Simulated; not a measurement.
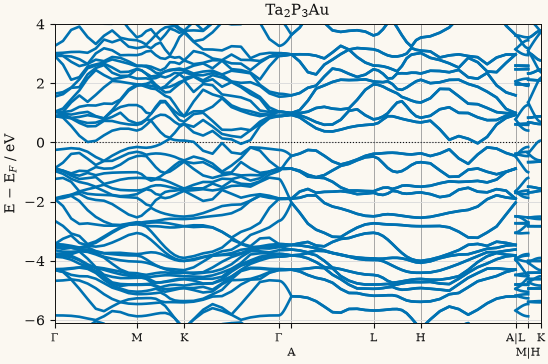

Band structure. Energies are counted from the Fermi level.

**What lattice type does the k path imply?**

A hexagonal (primitive) lattice: the path Γ–M–K–Γ–A–L–H–A|L–M|H–K runs through the special points of its Brillouin zone.

System: Ta2P3Au, space group P6_3/mmc, 12 atoms in the cell.

```xyz
12
Lattice="3.5032 0.0000 0.0000 -1.7516 3.0339 0.0000 0.0000 0.0000 19.7142" Properties=species:S:1:pos:R:3 pbc="T T T"
Ta    0.0000    2.0226    8.4518
Ta    1.7516    1.0113   18.3089
Ta    0.0000    2.0226    1.4053
Ta    1.7516    1.0113   11.2624
P     1.7516    1.0113    6.8270
P     0.0000    2.0226   16.6841
P     0.0000    2.0226   12.8872
P     1.7516    1.0113    3.0301
P     0.0000    0.0000    9.8571
P     0.0000    0.0000    0.0000
Au    0.0000    0.0000   14.7857
Au    0.0000    0.0000    4.9286
```

Level of theory: DFT PBE, scalar-relativistic, plane waves, PAW, no spin polarisation, 12×12×2 k mesh, 420 eV cutoff.

**Does this material conduct, going by its bands?**

A metal: bands cross the Fermi level along this path.

**Which levels at K lie nearest to the Fermi level?**

At K the nearest levels lie 0.61 eV below and 0.06 eV above the Fermi level.

The structure is an invented one, so it need not be a known or stable phase. Spin-orbit coupling is left out, which matters for Au and Ta.

Timing: the PBE single point behind this (12 atoms in its input) took 4.5 min on one thread of Arm Neoverse N1, with a peak memory of 1.2 GiB. The command was `dft run input.yaml --threads 1 --pin off --max-ram 2560MiB --backend cpu --events-out ev --progress --plain --runs-dir out`. The host was shared, so the time is rough. The program was a development build.
